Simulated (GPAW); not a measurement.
# In K ELNES/XANES of CaIn (Pm-3m) from DFT, part 2 of 3

Aim: the near-edge shape at the In K edge of CaIn (Pm-3m), and what the core hole does to it.

GPAW 26.7.0; X-ray absorption from dipole matrix elements to empty bands, plane-wave PAW LDA.

So far. Step 2 (The field without a hole): The mesh shows no gap, so the system is treated as a metal and the core electron is put at the Fermi level (neutral cell). Step 3 (Spectrum without a core hole, In atom 1): Main maxima below 27 eV (height): 8.2 eV (1.15). A K edge sees empty p states on the absorber.

## Step 5: Spectrum with XCH, In atom 1

The holes are 6.7 Å apart. In GPAW the data set carries the hole's charge, so charge=0 means a charged cell and charge=-1 a neutral one. The excited electron is kept in the cell, where it fills the lowest empty states and screens the hole. After the field has converged, empty bands are computed with the density fixed and the dipole matrix elements are summed.

xas.py reads:

```python
import numpy as np
from ase import Atoms
from ase.parallel import parprint, paropen
from gpaw import GPAW, PW, FermiDirac, Mixer, MixerDif, setup_paths
from gpaw.test import gen
setup_paths.insert(0, '.')
gen('In', name='fch1s', xcname='LDA', corehole=(1, 0, 1), write_xml=True)
from gpaw.mpi import world
world.barrier()

atoms = Atoms('In4Ca4',
    cell=[[3.84336532, 3.84336532, 3.84336532],
     [-3.84336532, 3.84336532, -3.84336532],
     [-3.84336532, 3.84336532, 3.84336532]],
    scaled_positions=[[0.5, 0, 0],
     [0, 0.5, 0],
     [0.5, 0.5, 0.5],
     [0, 0, 0.5],
     [0, 0, 0],
     [0.5, 0.5, 0],
     [0, 0.5, 0.5],
     [0.5, 0, 0.5]],
    pbc=True)
atoms.calc = calc = GPAW(legacy_gpaw=True, mode=PW(430), xc='LDA', setups={0: 'fch1s'},
    kpts={'size': (5, 5, 5), 'gamma': True}, occupations=FermiDirac(0.1),
    charge=-1, mixer=Mixer(0.1, 5, 50), maxiter=150,
    convergence={'density': 0.0001}, txt='scf.txt')
energy = atoms.get_potential_energy() + calc.get_reference_energy()
ef = calc.get_fermi_level()
out = dict(energy=energy, fermi=ef, forces=atoms.get_forces().tolist())
parprint(f'all-electron energy {energy:.4f} eV, Fermi level {ef:.4f} eV')
ev = np.array([[calc.get_eigenvalues(k, s) for k in range(len(calc.get_ibz_k_points()))] for s in range(calc.get_number_of_spins())])
out['homo'], out['lumo'], out['counts'] = ev[ev < ef].max(), ev[ev > ef].min(), sorted(set((ev < ef).sum((0, 2)).tolist()))
out['filled'] = (ev[:, 0] < ef).sum(1).tolist()

from ase.units import Ha
from gpaw.xas import dipole_matrix_elements
nb = int(calc.get_number_of_electrons() / 2) + 138
top, nb = nb, nb + 8 + nb // 12
nscf = calc.fixed_density(kpts={'size': (5, 5, 5), 'gamma': True}, nbands=nb,
    convergence={'bands': top, 'eigenstates': 1e-5}, maxiter=60, txt='nscf.txt')
cell = atoms.cell.array
ops = [cell.T @ U.T @ np.linalg.inv(cell.T) for U in nscf.wfs.kd.symmetry.op_scc]
E = np.arange(-6, 34, 0.1)
fwhm = np.interp(E, [4, 25], [7.91, 7.91])
Y, X, zero, highest = 0, 0, 1e9, 1e9
for spin in range(nscf.get_number_of_spins()):
    wfs = nscf.wfs
    A = dipole_matrix_elements(wfs.setups[0])
    eps = np.zeros((wfs.kd.nibzkpts, nb))
    d = np.zeros((3, A.shape[1], wfs.kd.nibzkpts, nb), complex)
    for kpt in wfs.kpt_u:
        if kpt.s == spin and 0 in kpt.P_ani:
            eps[kpt.k] = kpt.eps_n * Ha
            d[:, :, kpt.k] = (kpt.weight * wfs.nspins / 2) ** 0.5 * np.inner(A, kpt.P_ani[0])
    world.sum(eps)
    world.sum(d)
    T = np.einsum('amkn,bmkn->abkn', d, d.conj()).real
    T = sum(np.einsum('ai,ijkn,bj->abkn', R, T, R) for R in ops) / len(ops)
    empty = eps > ef
    zero, highest = min(zero, eps[empty].min()), min(highest, eps[:, top - 1].min())
    lines = [(eps, T, empty)] if spin == 0 else lines + [(eps, T, empty)]
for eps, T, empty in lines:
    f = np.einsum('aakn->akn', T).reshape(3, -1)
    x = eps.ravel() - zero
    w = np.interp(x, E, fwhm) / 2.35482
    g = np.exp(-0.5 * ((E[:, None] - x) / w) ** 2) / (w * (2 * np.pi) ** 0.5)
    Y = Y + (f * empty.ravel()) @ g.T
    X = X + (f * ~empty.ravel()) @ g.T
out.update(E=E.round(2).tolist(), xas=Y.tolist(), xes=X.tolist(), zero=zero, valid=highest - zero, nk=len(eps), nb=nb)
for i in range(0, len(E), 10):
    parprint(f'{E[i]:7.2f}', *(f'{v:10.3e}' for v in Y[:, i]))
import json
with paropen('out.json', 'w') as f:
    json.dump(out, f)
```

On the command line:

```bash
$ OMP_NUM_THREADS=1 mpirun -n 4 gpaw python xas.py
```

Numbers of over 12 decimals in the logs are rounded to 6 here.

The log of the run:

```text
Input parameters:
  charge: -1
  convergence: {density: 0.0001}
  kpts: {gamma: True,
         size: (5, 5, 5)}
  maxiter: 150
  mixer: {backend: pulay,
          beta: 0.1,
          method: separate,
          nmaxold: 5,
          weight: 50}
  mode: {ecut: 430.0,
         name: pw}
  occupations: {fixmagmom: False,
                name: fermi-dirac,
                width: 0.1}
  setups: {0: fch1s}

Initialize ...

[... PAW data sets ...]

Reference energy: -685201.426640  # eV

Spin-paired calculation

[... convergence settings ...]
Symmetries present (total): 12
  [... symmetry matrices ...]

125 k-points: 5 x 5 x 5 Monkhorst-Pack grid
19 k-points in the irreducible part of the Brillouin zone
       k-points in crystal coordinates                weights
   0:     0.00000000    0.00000000    0.00000000          1/125
   1:     0.00000000    0.20000000    0.20000000          6/125
   2:     0.00000000    0.40000000   -0.20000000          6/125
   3:     0.00000000    0.40000000    0.20000000          6/125
   4:     0.00000000    0.40000000    0.40000000          6/125
   5:     0.20000000   -0.40000000    0.40000000          2/125
   6:     0.20000000    0.00000000    0.20000000          6/125
   7:     0.20000000    0.20000000    0.20000000          6/125
   8:     0.20000000    0.20000000    0.40000000         12/125
   9:     0.20000000    0.40000000   -0.20000000          6/125
          ...
  18:     0.40000000    0.40000000    0.40000000          6/125

Wave functions: Plane wave expansion
  Cutoff energy: 430.000 eV
  Number of coefficients (min, max): 4577, 4624
  Pulay-stress correction: 0.000000 eV/Ang^3 (de/decut=0.000000)
  Using FFTW library
  Wavefunction extrapolation:
    Improved wavefunction reuse through dual PAW basis

Occupation numbers: Fermi-Dirac:
  width: 0.1000  # eV

Eigensolver
   Davidson(niter=2)

Densities:
  Coarse grid: 32*32*32 grid
  Fine grid: 64*64*64 grid
  Total Charge: 0.000000

Density mixing:
  Method: separate
  Backend: pulay
  Linear mixing parameter: 0.1
  old densities: 5
  Width of damping distribution: 1.1
  Damping of long wavelength oscillations: 50

[... Hamiltonian set-up ...]
Number of atoms: 8
Number of atomic orbitals: 56
Number of bands in calculation: 56
Number of valence electrons: 93
Bands to converge: occupied

... initialized

Initializing position-dependent things.

Density initialized from atomic densities
Creating initial wave functions:
  56 bands from LCAO basis set

                   Ca
               In

             In       In

          Ca       Ca

                 Ca
             In

Atomic positions and initial magnetic moments

Positions:
   0 In     1.921683    1.921683    1.921683    ( 0.0000,  0.0000,  0.0000)
   1 In    -1.921683    1.921683   -1.921683    ( 0.0000,  0.0000,  0.0000)
   2 In    -1.921683    5.765048    1.921683    ( 0.0000,  0.0000,  0.0000)
   3 In    -1.921683    1.921683    1.921683    ( 0.0000,  0.0000,  0.0000)
   4 Ca     0.000000    0.000000    0.000000    ( 0.0000,  0.0000,  0.0000)
   5 Ca     0.000000    3.843365    0.000000    ( 0.0000,  0.0000,  0.0000)
   6 Ca    -3.843365    3.843365    0.000000    ( 0.0000,  0.0000,  0.0000)
   7 Ca     0.000000    3.843365    3.843365    ( 0.0000,  0.0000,  0.0000)

Unit cell:
           periodic     x           y           z      points  spacing
  1. axis:    yes    3.843365    3.843365    3.843365    32     0.1699
  2. axis:    yes   -3.843365    3.843365   -3.843365    32     0.1699
  3. axis:    yes   -3.843365    3.843365    3.843365    32     0.1699

  Lengths:   6.656904   6.656904   6.656904
  Angles:   70.528779  70.528779 109.471221

Effective grid spacing dv^(1/3) = 0.1907

iter:   1   -37.449130
iter:   2   -36.935408   -0.87  -1.31
iter:   3   -35.920305   -1.36  -1.42
iter:   4   -35.868785   -2.12  -1.63
iter:   5   -35.827189   -2.47  -1.74
iter:   6   -35.901487   -2.41  -2.12
iter:   7   -35.817028   -2.67  -2.15
iter:   8   -35.804208   -3.99  -2.52
iter:   9   -35.804176c  -4.50  -3.20
iter:  10   -35.804059c  -4.97  -3.18
iter:  11   -35.804014c  -6.18  -3.64
iter:  12   -35.803970c  -6.20  -3.82
iter:  13   -35.803970c  -6.08  -3.84
iter:  14   -35.803973c  -7.07  -4.14c
iter:  15   -35.803968c  -6.45  -4.28c
iter:  16   -35.803968c  -7.90c -4.83c

Converged after 16 iterations.

Dipole moment: (-0.000000, 0.000000, -0.000000) |e|*Ang

Energy contributions relative to reference atoms: (reference = -685201.426640)

Kinetic:        +40.181726
Potential:      -28.442410
External:        +0.000000
XC:             -46.431036
Entropy (-ST):   -0.134212
Local:           -1.045142
SIC:             +0.000000
--------------------------
Free energy:    -35.871074
Extrapolated:   -35.803968

Showing only first 2 kpts
 Kpt  Band  Eigenvalues  Occupancy
  0    44      4.32523    2.00000
  0    45      4.32523    2.00000
  0    46      6.26918    0.00524
  0    47      6.26918    0.00524

  1    44      4.45965    1.99999
  1    45      4.56757    1.99997
  1    46      6.25678    0.00593
[...]
Fermi level: 5.67497

No gap
No difference between direct/indirect transitions

Forces in eV/Ang:
  0 In    0.00000   -0.00000   -0.00000
  1 In   -0.00000    0.00000   -0.00000
  2 In   -0.00000   -0.00000    0.00000
  3 In    0.00000    0.00000    0.00000
  4 Ca   -0.00000    0.00000    0.00000
  5 Ca    0.00000    0.00000    0.00000
  6 Ca    0.00000    0.00000   -0.00000
  7 Ca    0.00000    0.00000    0.00000
Scalar-relativistic atomic LDA calculation for In (Indium, Z=49)
Core hole in 1s state (1s occupation: 1.0)
750 radial gridpoints.
|------------------------------------------------|
|------------------------------------------------|
[... the atom generator's iteration count ...]

Energy contributions:
-------------------------
Kinetic:    +5011.498431
XC:          -139.186330
Potential:  -9717.082001
-------------------------
Total:      -4844.769900

state      eigenvalue         ekin         rmax
-----------------------------------------------
1s^1.0 : -1041.429737  1307.814509        0.019
2s^2.0 :  -158.894443   276.621694        0.107
2p^6.0 :  -144.457712   265.266805        0.085
3s^2.0 :   -30.906173    78.936934        0.310
3p^6.0 :   -25.920716    73.967952        0.302
3d^10.0:   -17.751812    67.653522        0.251
4s^2.0 :    -5.129466    21.303129        0.750
4p^6.0 :    -3.583045    18.210022        0.788
4d^10.0:    -1.255654    12.089910        0.885
5s^2.0 :    -0.660150     2.990870        1.992
5p^1.0 :    -0.387573     1.875673        2.413
-----------------------------------------------
(units: Bohr and Hartree)

Generating PAW setup
Kinetic energy of the core from tauc = 5003.343445099466
Cutoffs:
rc(s)=2.240
rc(p)=2.350
rc(d)=2.170
rc(vbar)=2.230
rc(comp)=2.150
rc(nct)=2.350

Kinetic energy of the core states: 4882.741918
Charge: 1.0
Core electrons: 35.0
Valence electrons: 13.0
Pseudo-core charge: 0.399899
Shape function alpha=2.163
Pseudo-electron charge 6.108974
state    eigenvalue         norm
--------------------------------
5s(2) :    -0.660150     1.151852
*s    :     0.339850
5p(1) :    -0.387573     1.028477
*p    :     0.612427
4d(10):    -1.255654     0.237689
*d    :    -0.255654
--------------------------------

Diagonalizing with gridspacing h=0.050

state   all-electron     PAW
-------------------------------
5s:      -0.660150    -0.661222
5p:      -0.387573    -0.389203
4d:      -1.255654    -1.256519
*f:                   -0.025681
-------------------------------
all-electron energy -685237.2306 eV, Fermi level 5.6750 eV
[...]
31.00  1.568e-08  1.568e-08  1.568e-08
  32.00  1.455e-08  1.455e-08  1.455e-08
  33.00  1.324e-08  1.324e-08  1.324e-08
```

It took 1.9 min on 4 MPI ranks of Arm Neoverse V2, shared host; peak memory 0.41 GiB; 7.6 min of CPU time.

The In K spectrum, In atom 1, excited-electron core hole (neutral cell) (energy from the lowest empty level; intensity scaled to a mean of 1 over the first 20 eV):

| E (eV) | intensity |
| --- | --- |
| -2.0 | 0.32 |
| -0.5 | 0.50 |
| 1.0 | 0.70 |
| 2.5 | 0.89 |
| 4.0 | 1.04 |
| 5.5 | 1.13 |
| 7.0 | 1.16 |
| 8.5 | 1.14 |
| 10.0 | 1.09 |
| 11.5 | 1.03 |
| 13.0 | 1.00 |
| 14.5 | 0.98 |
| 16.0 | 0.98 |
| 17.5 | 0.97 |
| 19.0 | 0.95 |
| 20.5 | 0.94 |
| 22.0 | 0.93 |
| 23.5 | 0.95 |
| 25.0 | 0.98 |
| 26.5 | 1.00 |
| 28.0 | 1.00 |
| 29.5 | 0.96 |

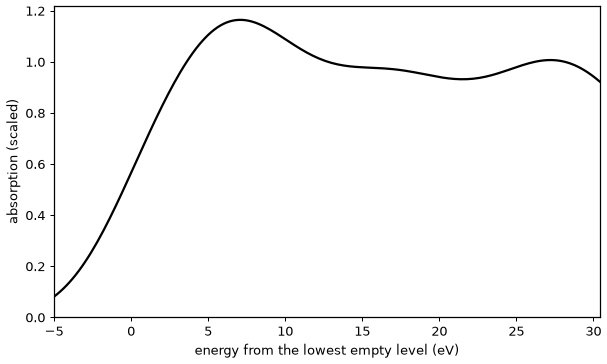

The In K edge, In atom 1, excited-electron core hole (neutral cell): main maxima at 7.0 eV.

Main maxima below 27 eV (height): 7.0 eV (1.16). 

## Step 6: Spectrum with FCH, In atom 1

The holes are 6.7 Å apart. In GPAW the data set carries the hole's charge, so charge=0 means a charged cell and charge=-1 a neutral one. The excited electron is left out and a uniform background balances the charge. After the field has converged, empty bands are computed with the density fixed and the dipole matrix elements are summed.

Changed against the first core-hole run: core hole to FCH.

Changes to xas.py since step 5:

```diff
@@ -25,3 +25,3 @@
     kpts={'size': (5, 5, 5), 'gamma': True}, occupations=FermiDirac(0.1),
-    charge=-1, mixer=Mixer(0.1, 5, 50), maxiter=150,
+    charge=0, mixer=Mixer(0.1, 5, 50), maxiter=150,
     convergence={'density': 0.0001}, txt='scf.txt')
```

The log of the run:

```text
Input parameters:
  convergence: {density: 0.0001}
  kpts: {gamma: True,
         size: (5, 5, 5)}
  maxiter: 150
  mixer: {backend: pulay,
          beta: 0.1,
          method: separate,
          nmaxold: 5,
          weight: 50}
  mode: {ecut: 430.0,
         name: pw}
  occupations: {fixmagmom: False,
                name: fermi-dirac,
                width: 0.1}
  setups: {0: fch1s}

Initialize ...

[...]
*d    :    -0.255654
--------------------------------

Diagonalizing with gridspacing h=0.050

state   all-electron     PAW
-------------------------------
5s:      -0.660150    -0.661222
5p:      -0.387573    -0.389203
4d:      -1.255654    -1.256519
*f:                   -0.025681
-------------------------------
all-electron energy -685242.8217 eV, Fermi level 5.5155 eV
[...]
32.00  1.470e-08  1.470e-08  1.470e-08
  33.00  1.339e-08  1.339e-08  1.339e-08
[key lines of the parts left out:]
Converged after 14 iterations.
Dipole moment: (-0.000000, 0.000000, -0.000000) |e|*Ang
Free energy:    -41.465041
Fermi level: 5.51545
```

It took 1.8 min on 4 MPI ranks; peak memory 0.41 GiB; 7.2 min of CPU time.

| E (eV) | first run | this run |
| --- | --- | --- |
| -2.0 | 0.32 | 0.34 |
| -1.0 | 0.44 | 0.46 |
| 0.0 | 0.57 | 0.59 |
| 1.0 | 0.70 | 0.72 |
| 2.0 | 0.83 | 0.85 |
| 3.0 | 0.94 | 0.95 |
| 4.0 | 1.04 | 1.04 |
| 5.0 | 1.11 | 1.11 |
| 6.0 | 1.15 | 1.15 |
| 7.0 | 1.16 | 1.16 |
| 8.0 | 1.16 | 1.15 |
| 9.0 | 1.13 | 1.12 |
| 10.0 | 1.09 | 1.09 |
| 11.0 | 1.05 | 1.05 |
| 12.0 | 1.02 | 1.01 |
| 13.0 | 1.00 | 0.99 |
| 14.0 | 0.98 | 0.98 |
| 15.0 | 0.98 | 0.97 |
| 16.0 | 0.98 | 0.97 |
| 17.0 | 0.97 | 0.97 |
| 18.0 | 0.96 | 0.96 |
| 19.0 | 0.95 | 0.95 |
| 20.0 | 0.94 | 0.93 |
| 21.0 | 0.93 | 0.93 |
| 22.0 | 0.93 | 0.92 |
| 23.0 | 0.94 | 0.93 |
| 24.0 | 0.96 | 0.95 |
| 25.0 | 0.98 | 0.97 |
| 26.0 | 1.00 | 0.99 |
| 27.0 | 1.01 | 1.00 |
| 28.0 | 1.00 | 1.00 |
| 29.0 | 0.98 | 0.98 |
| 30.0 | 0.94 | 0.94 |

Against the first run the r.m.s. difference is 1 %. The highest intensity below 24 eV stays at 7.0 eV.

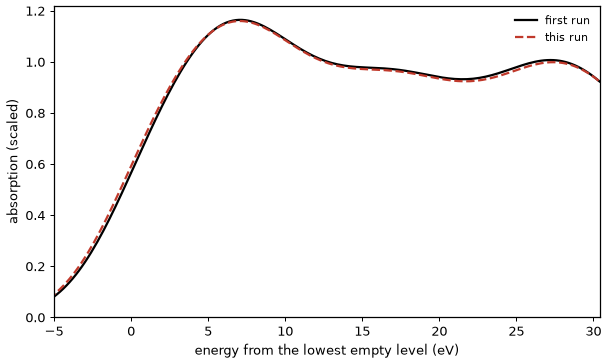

The effect of the change (core hole to FCH).

The photon energy of the zero moves by +0.03 eV.

## Step 7: Spectrum with HCH, In atom 1

The holes are 6.7 Å apart. The data set carries half a charge, which charge=0 leaves uncompensated but for the background. Half a hole is Slater's transition state, a compromise that weakens the attraction. After the field has converged, empty bands are computed with the density fixed and the dipole matrix elements are summed.

Changed against the first core-hole run: core hole from full to half.

Changes to xas.py since step 6:

```diff
@@ -6,3 +6,3 @@
 setup_paths.insert(0, '.')
-gen('In', name='fch1s', xcname='LDA', corehole=(1, 0, 1), write_xml=True)
+gen('In', name='hch1s', xcname='LDA', corehole=(1, 0, 0.5), write_xml=True)
 from gpaw.mpi import world
@@ -23,3 +23,3 @@
     pbc=True)
-atoms.calc = calc = GPAW(legacy_gpaw=True, mode=PW(430), xc='LDA', setups={0: 'fch1s'},
+atoms.calc = calc = GPAW(legacy_gpaw=True, mode=PW(430), xc='LDA', setups={0: 'hch1s'},
     kpts={'size': (5, 5, 5), 'gamma': True}, occupations=FermiDirac(0.1),
```

The log of the run:

```text
Input parameters:
  convergence: {density: 0.0001}
  kpts: {gamma: True,
         size: (5, 5, 5)}
  maxiter: 150
  mixer: {backend: pulay,
          beta: 0.1,
          method: separate,
          nmaxold: 5,
          weight: 50}
  mode: {ecut: 430.0,
         name: pw}
  occupations: {fixmagmom: False,
                name: fermi-dirac,
                width: 0.1}
  setups: {0: hch1s}

Initialize ...

[...]
*d    :     0.043304
--------------------------------

Diagonalizing with gridspacing h=0.050

state   all-electron     PAW
-------------------------------
5s:      -0.475808    -0.476686
5p:      -0.232319    -0.233428
4d:      -0.956696    -0.957615
*f:                    0.022987
-------------------------------
all-electron energy -699316.4450 eV, Fermi level 5.5233 eV
[...]
32.00  1.542e-08  1.542e-08  1.542e-08
  33.00  1.409e-08  1.409e-08  1.409e-08
[key lines of the parts left out:]
Converged after 13 iterations.
Dipole moment: (-0.000000, 0.000000, -0.000000) |e|*Ang
Free energy:    -33.209851
Fermi level: 5.52335
```

Run time: 1.8 min. Hardware: 4 MPI ranks; peak memory 0.41 GiB.

| E (eV) | first run | this run |
| --- | --- | --- |
| -2.0 | 0.32 | 0.32 |
| -1.0 | 0.44 | 0.43 |
| 0.0 | 0.57 | 0.56 |
| 1.0 | 0.70 | 0.68 |
| 2.0 | 0.83 | 0.80 |
| 3.0 | 0.94 | 0.91 |
| 4.0 | 1.04 | 1.00 |
| 5.0 | 1.11 | 1.07 |
| 6.0 | 1.15 | 1.12 |
| 7.0 | 1.16 | 1.15 |
| 8.0 | 1.16 | 1.15 |
| 9.0 | 1.13 | 1.14 |
| 10.0 | 1.09 | 1.11 |
| 11.0 | 1.05 | 1.07 |
| 12.0 | 1.02 | 1.04 |
| 13.0 | 1.00 | 1.01 |
| 14.0 | 0.98 | 1.00 |
| 15.0 | 0.98 | 0.99 |
| 16.0 | 0.98 | 0.99 |
| 17.0 | 0.97 | 0.99 |
| 18.0 | 0.96 | 0.98 |
| 19.0 | 0.95 | 0.97 |
| 20.0 | 0.94 | 0.95 |
| 21.0 | 0.93 | 0.94 |
| 22.0 | 0.93 | 0.94 |
| 23.0 | 0.94 | 0.94 |
| 24.0 | 0.96 | 0.96 |
| 25.0 | 0.98 | 0.98 |
| 26.0 | 1.00 | 1.00 |
| 27.0 | 1.01 | 1.01 |
| 28.0 | 1.00 | 1.02 |
| 29.0 | 0.98 | 1.00 |
| 30.0 | 0.94 | 0.97 |

Against the first run the r.m.s. difference is 2 %. The highest intensity below 24 eV goes from 7.0 eV (1.16) to 7.6 eV (1.15).

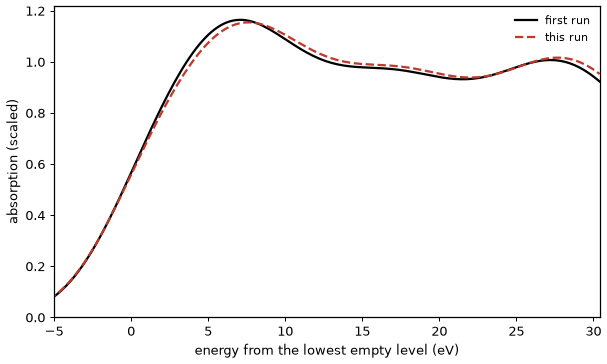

The effect of the change (core hole from full to half).

## Step 8: Cell without a hole, the energy reference

The cell and mesh change for the next run, so it gets a reference energy of its own.

scf.py reads:

```python
import numpy as np
from ase import Atoms
from ase.parallel import parprint, paropen
from gpaw import GPAW, PW, FermiDirac, Mixer, MixerDif, setup_paths
from gpaw.test import gen
setup_paths.insert(0, '.')
gen('In', name='nch1s', xcname='LDA', corehole=(1, 0, 0), write_xml=True)
from gpaw.mpi import world
world.barrier()

atoms = Atoms('InCa',
    cell=[[3.84336532, 0, 0],
     [0, 3.84336532, 0],
     [0, 0, 3.84336532]],
    scaled_positions=[[0.5, 0.5, 0.5],
     [0, 0, 0]],
    pbc=True)
atoms.calc = calc = GPAW(legacy_gpaw=True, mode=PW(430), xc='LDA', setups={0: 'nch1s'},
    kpts={'size': (6, 6, 6), 'gamma': True}, occupations=FermiDirac(0.1),
    charge=0, mixer=Mixer(0.1, 5, 50), maxiter=150,
    convergence={'density': 0.0001}, txt='scf.txt')
energy = atoms.get_potential_energy() + calc.get_reference_energy()
ef = calc.get_fermi_level()
out = dict(energy=energy, fermi=ef, forces=atoms.get_forces().tolist())
parprint(f'all-electron energy {energy:.4f} eV, Fermi level {ef:.4f} eV')
ev = np.array([[calc.get_eigenvalues(k, s) for k in range(len(calc.get_ibz_k_points()))] for s in range(calc.get_number_of_spins())])
out['homo'], out['lumo'], out['counts'] = ev[ev < ef].max(), ev[ev > ef].min(), sorted(set((ev < ef).sum((0, 2)).tolist()))
out['filled'] = (ev[:, 0] < ef).sum(1).tolist()
import json
with paropen('out.json', 'w') as f:
    json.dump(out, f)
```

On the command line:

```bash
$ OMP_NUM_THREADS=1 mpirun -n 4 gpaw python scf.py
```

The log of the run:

```text
Input parameters:
  convergence: {density: 0.0001}
  kpts: {gamma: True,
         size: (6, 6, 6)}
  maxiter: 150
  mixer: {backend: pulay,
          beta: 0.1,
          method: separate,
          nmaxold: 5,
          weight: 50}
  mode: {ecut: 430.0,
         name: pw}
  occupations: {fixmagmom: False,
                name: fermi-dirac,
                width: 0.1}
  setups: {0: nch1s}

Initialize ...

[...]
*s    :     0.688594
5p(1) :    -0.099218     1.008179
*p    :     0.900782
4d(10):    -0.688051     0.308169
*d    :     0.311949
--------------------------------

Diagonalizing with gridspacing h=0.050

state   all-electron     PAW
-------------------------------
5s:      -0.311406    -0.312130
5p:      -0.099218    -0.099945
4d:      -0.688051    -0.689005
*f:                    0.063553
-------------------------------
all-electron energy -178307.4641 eV, Fermi level 5.7469 eV
[key lines of the parts left out:]
Converged after 18 iterations.
Dipole moment: (-0.000000, -0.000000, 0.000000) |e|*Ang
Free energy:     -6.781423
Fermi level: 5.74688
```

The job ended after 4.2 s (4 MPI ranks; peak memory 0.17 GiB).

(Part 2 of 3 ends here.)

[Banner, clock and machine lines of the logs are left out without a mark of their own.]

[Logs are printed without paths, hosts, clocks, repeated set-up lines and the standing remarks that a program may print on its own settings, such as how far it seeks lower states.]

[Hosts, paths, dates, database ids (printed as entryN), source tags and the programs' standing remarks are cut or masked in the printed files.]

[Lists of maxima count a maximum above −3 eV only where it reaches 4 % of the highest in the window and stands out from its surroundings by 2 % of it (1.5 % where it reaches 55 %); shoulders and weaker maxima are passed over, and of the rest the first, up to two pre-edge ones and the few strongest are named.]
